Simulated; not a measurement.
## Geometry relaxation of C₂H₃CuN (charge +1)

- system: C₂H₃CuN, charge +1
- method: RKS PBE-D4/def2-SVP

Figures and captions count atoms from 1; the log counts them from 0 in places.

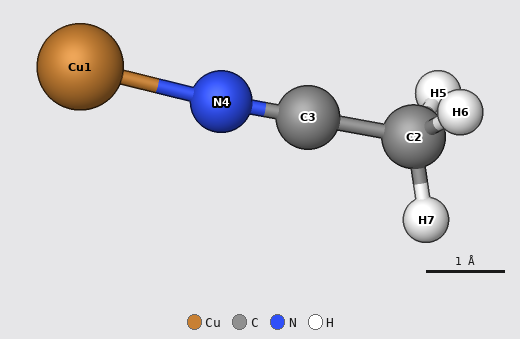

The structure as given in the input (ball-and-stick view, seen at a tilt; atoms are numbered from 1 in the order of the input). Sticks mark near contacts. Bond lengths as drawn: Cu–N 1.89 Å, C–C 1.40 Å, C–H 1.09 Å and C–N 1.15 Å.

The input:
```yaml
crystal:
  periodic: [false, false, false]
  atoms:
    - {symbol: Cu, position_ang: [-1.008300, 0.004200, -3.248700]}
    - {symbol: C, position_ang: [0.321300, -0.000600, 0.990200]}
    - {symbol: C, position_ang: [-0.133200, 0.000400, -0.336100]}
    - {symbol: N, position_ang: [-0.504700, -0.002100, -1.424600]}
    - {symbol: H, position_ang: [1.125200, -0.730400, 1.103200]}
    - {symbol: H, position_ang: [0.695500, 0.990200, 1.251300]}
    - {symbol: H, position_ang: [-0.495900, -0.261700, 1.664700]}
basis:
  gaussian: {orbitals: def2-SVP}
total_charge: 1
hamiltonian: {xc: pbe, dispersion: d4}
relax: {f_tol: 0.03, max_steps: 250}
```

Launched with:
```bash
dft run in.yaml --threads 4 --pin off --events-out ev --progress --plain --max-ram 9574MiB
```

Log:
```
Functional definition: PBE
  name "PBE"
  cite "Perdew, Burke & Ernzerhof, Phys. Rev. Lett. 77, 3865 (1996) doi:10.1103/PhysRevLett.77.3865"
  parent pbe
  parameter kappa = 0.804
  parameter beta = 0.06672455060314922
  exchange = pbe_x(kappa = kappa, mu = beta*pi^2/3)
  correlation = pbe_c(beta = beta)
1046 factors; their error is unknown
mean field evaluation 1: about -48204.6525 eV, gradient 1.1e2 eV
mean field evaluation 2: about -47331.7979 eV, gradient 3.0e2 eV
mean field evaluation 4: about -48208.4991 eV, gradient 1.0e2 eV
mean field evaluation 8: about -48212.5750 eV, gradient 8.7e1 eV
mean field evaluation 16: about -48226.4443 eV, gradient 7.6e-6 eV
mean field -48226.44430234 eV, -1772.2891390530 hartree, gradient 7.6e-6 eV, S^2 0.000000; 0 other end points of the search recorded, 0 dependent functions left out
the calculation of the forces begins
reference -48226.44437182 eV, -1772.2891416062 hartree; 25, 25 occupied and 63, 63 virtual orbitals, 1046 factors
relax step   1: F+E_penalty+E_count = -48226.54654048 eV  Δ(F+E_penalty+E_count) = +0.000e0 eV  max|allowed force component| = 2.862e0 eV/Å  Δτ_max = 0.0000 Å  (57 SCF iters, accepted)
these checks for a lower state are left out or cut short: starts, cluster_reference, orbital_swaps, neighbouring_geometries, increment
1046 factors; their error is unknown
mean field -48226.52348366 eV, -1772.2920489130 hartree, gradient 1.2e-5 eV, S^2 0.000000; 0 other end points of the search recorded, 0 dependent functions left out
the calculation of the forces begins
reference -48226.52355437 eV, -1772.2920515112 hartree; 25, 25 occupied and 63, 63 virtual orbitals, 1046 factors
relax step   2: F+E_penalty+E_count = -48226.62509771 eV  Δ(F+E_penalty+E_count) = -7.856e-2 eV  max|allowed force component| = 6.204e-1 eV/Å  Δτ_max = 0.0365 Å  (32 SCF iters, accepted)
these checks for a lower state are left out or cut short: starts, cluster_reference, orbital_swaps, neighbouring_geometries, increment
1046 factors; their error is unknown
mean field -48226.53756224 eV, -1772.2925662910 hartree, gradient 1.3e-5 eV, S^2 0.000000; 0 other end points of the search recorded, 0 dependent functions left out
the calculation of the forces begins
reference -48226.53763418 eV, -1772.2925689349 hartree; 25, 25 occupied and 63, 63 virtual orbitals, 1046 factors
relax step   3: F+E_penalty+E_count = -48226.63939665 eV  Δ(F+E_penalty+E_count) = -1.430e-2 eV  max|allowed force component| = 1.027e-1 eV/Å  Δτ_max = 0.0184 Å  (30 SCF iters, accepted)
these checks for a lower state are left out or cut short: starts, cluster_reference, orbital_swaps, neighbouring_geometries, increment
1046 factors; their error is unknown
mean field evaluation 32: about -48226.5860 eV, gradient 5.3e-1 eV
mean field -48226.53820130 eV, -1772.2925897761 hartree, gradient 1.2e-5 eV, S^2 0.000000; 0 other end points of the search recorded, 0 dependent functions left out
the calculation of the forces begins
reference -48226.53827349 eV, -1772.2925924290 hartree; 25, 25 occupied and 63, 63 virtual orbitals, 1046 factors
relax step   4: F+E_penalty+E_count = -48226.64017069 eV  Δ(F+E_penalty+E_count) = -7.740e-4 eV  max|allowed force component| = 4.928e-2 eV/Å  Δτ_max = 0.0089 Å  (32 SCF iters, accepted)
these checks for a lower state are left out or cut short: starts, cluster_reference, orbital_swaps, neighbouring_geometries, increment
1046 factors; their error is unknown
mean field -48226.53901588 eV, -1772.2926197113 hartree, gradient 2.0e-5 eV, S^2 0.000000; 0 other end points of the search recorded, 0 dependent functions left out
the calculation of the forces begins
reference -48226.53908809 eV, -1772.2926223651 hartree; 25, 25 occupied and 63, 63 virtual orbitals, 1046 factors
relax step   5: F+E_penalty+E_count = -48226.64097682 eV  Δ(F+E_penalty+E_count) = -8.061e-4 eV  max|allowed force component| = 2.238e-3 eV/Å  Δτ_max = 0.0245 Å  (30 SCF iters, accepted)
```

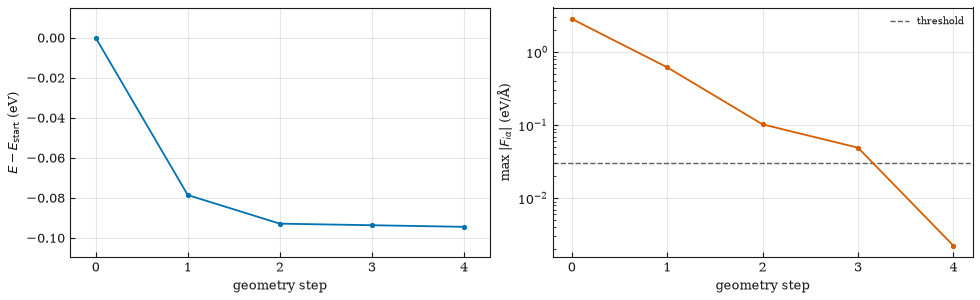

Progress of the relaxation, step by step (the first geometry is step 0 here and step 1 in the log).

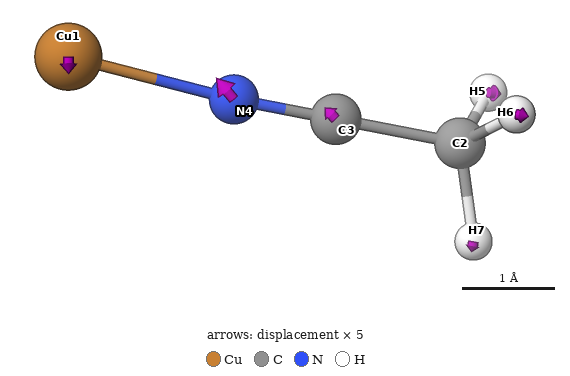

The starting structure with the displacements as pink arrows, magnified 5 times (ball-and-stick view, seen at a tilt). The two geometries are laid on each other by the best rigid fit. The energy falls by 0.094 eV in 4 geometry steps. Largest force component: 2.9 eV/Å at the start, 0.0022 eV/Å at the end. N4 moves most after the best rigid fit: 0.062 Å. By element the largest moves are N 0.062 Å, Cu 0.039 Å, C 0.036 Å, H 0.034 Å. Distances before and after: Cu1–N4 1.892 → 1.834 Å, C2–C3 1.402 → 1.443 Å, C3–N4 1.150 → 1.169 Å, C2–H5 1.092 → 1.110 Å. Among the angles that change: Cu1–N4–C3 176.6° → 179.8°. (Atoms are counted from 1 in the order of the input.)

```
1046 factors; their error is unknown
mean field -48226.53901588 eV, -1772.2926197113 hartree, gradient 2.2e-5 eV, S^2 0.000000; 1 other end points of the search recorded, 0 dependent functions left out
the calculation of the forces begins
reference -48226.53908809 eV, -1772.2926223651 hartree; 25, 25 occupied and 63, 63 virtual orbitals, 1046 factors
Total energy: -48226.64104904 eV, -1772.2963693608 hartree
Atom 0 at    -1.042181     0.002197    -3.229313 Å, force    -0.002060    -0.000125     0.000923 eV/Å
Atom 1 at     0.324213    -0.000631     1.001820 Å, force    -0.000085    -0.000032    -0.000203 eV/Å
Atom 2 at    -0.122491     0.000133    -0.370538 Å, force     0.001479     0.000005     0.000746 eV/Å
Atom 3 at    -0.483155     0.000777    -1.482942 Å, force     0.001804     0.000210    -0.002237 eV/Å
Atom 4 at     1.139760    -0.741700     1.132079 Å, force    -0.000260     0.000112     0.000935 eV/Å
Atom 5 at     0.701997     1.006076     1.275812 Å, force    -0.000293    -0.000150     0.000480 eV/Å
Atom 6 at    -0.518242    -0.266852     1.673083 Å, force    -0.000585    -0.000020    -0.000644 eV/Å
Dipole moment:     0.039256     0.000049     0.113886 e Å
```

Trajectory as extended XYZ (Å, eV, eV/Å), 5 frames, from step=1 to step=5:
```
7
Properties=species:S:1:pos:R:3:forces:R:3 step=1 energy=-48226.54654
Cu   -1.0083    0.0042   -3.2487    0.1369  -0.0045   0.6154
C     0.3213   -0.0006    0.9902    0.2680  -0.0114   0.8077
C    -0.1332    0.0004   -0.3361    0.1839  -0.0149   0.6392
N    -0.5047   -0.0021   -1.4246   -0.8673   0.0095  -2.8615
H     1.1252   -0.7304    1.1032    0.4670  -0.3931   0.1372
H     0.6955    0.9902    1.2513    0.2482   0.5632   0.2261
H    -0.4959   -0.2617    1.6647   -0.4365  -0.1488   0.4360
7
Properties=species:S:1:pos:R:3:forces:R:3 step=2 energy=-48226.62510
Cu   -1.0182    0.0039   -3.2626    0.0958  -0.0035   0.4428
C     0.3243   -0.0005    0.9995    0.1126   0.0008   0.3483
C    -0.1356    0.0003   -0.3525   -0.2333  -0.0129  -0.6204
N    -0.5117   -0.0019   -1.4604   -0.0309   0.0112  -0.3393
H     1.1381   -0.7373    1.1217    0.1286  -0.1144   0.0200
H     0.7046    1.0002    1.2707    0.0644   0.1626   0.0450
H    -0.5016   -0.2648    1.6836   -0.1372  -0.0438   0.1034
7
Properties=species:S:1:pos:R:3:forces:R:3 step=3 energy=-48226.63940
Cu   -1.0188    0.0036   -3.2442    0.0039  -0.0023   0.1027
C     0.3247   -0.0004    1.0006    0.0250   0.0029   0.0857
C    -0.1361    0.0002   -0.3661   -0.0357  -0.0082  -0.0433
N    -0.5104   -0.0016   -1.4742    0.0333   0.0082  -0.0764
H     1.1424   -0.7411    1.1254   -0.0171   0.0095  -0.0185
H     0.7065    1.0057    1.2741   -0.0118  -0.0133  -0.0215
H    -0.5085   -0.2664    1.6845    0.0025   0.0031  -0.0287
7
Properties=species:S:1:pos:R:3:forces:R:3 step=4 energy=-48226.64017
Cu   -1.0208    0.0035   -3.2355   -0.0229  -0.0018  -0.0010
C     0.3249   -0.0004    1.0009    0.0022   0.0017   0.0162
C    -0.1335    0.0001   -0.3676   -0.0198  -0.0066   0.0048
N    -0.5066   -0.0014   -1.4760    0.0493   0.0068   0.0000
H     1.1418   -0.7414    1.1250   -0.0059   0.0037  -0.0044
H     0.7053    1.0062    1.2727   -0.0040  -0.0050  -0.0062
H    -0.5113   -0.2666    1.6804    0.0012   0.0011  -0.0094
7
Properties=species:S:1:pos:R:3:forces:R:3 step=5 energy=-48226.64098
Cu   -1.0422    0.0022   -3.2293   -0.0021  -0.0001   0.0009
C     0.3242   -0.0006    1.0018   -0.0001   0.0000  -0.0002
C    -0.1225    0.0001   -0.3705    0.0015   0.0000   0.0007
N    -0.4832    0.0008   -1.4829    0.0018   0.0002  -0.0022
H     1.1398   -0.7417    1.1321   -0.0003   0.0001   0.0009
H     0.7020    1.0061    1.2758   -0.0003  -0.0001   0.0005
H    -0.5182   -0.2669    1.6731   -0.0006   0.0000  -0.0006
```

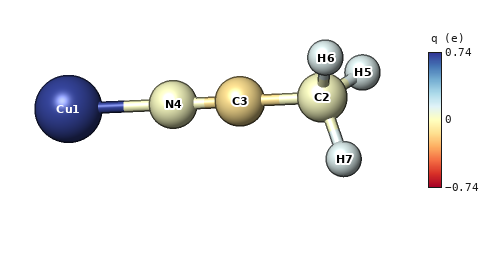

Mulliken charges, as the colour of each atom (ball-and-stick view, seen at a tilt; atoms are numbered from 1 in the order of the input; Mulliken charges depend strongly on the basis). By element: Cu +0.70, C −0.14 to +0.02, N +0.02 and H +0.14 e.

Key numbers:

- outcome: converged
- total energy: −48226.6410 eV
- mean-field energy: −48226.5391 eV
- dispersion energy: −0.1020 eV
- SCF solution under orbital rotations: stable
- largest force (length of the vector) at the end: 0.003 eV/Å
- hardware: 4 threads of Intel Xeon, 31 GiB of memory available, shared host
- wall time: 2.8 s (CPU time 9.2 s)
- peak memory: 0.14 GiB
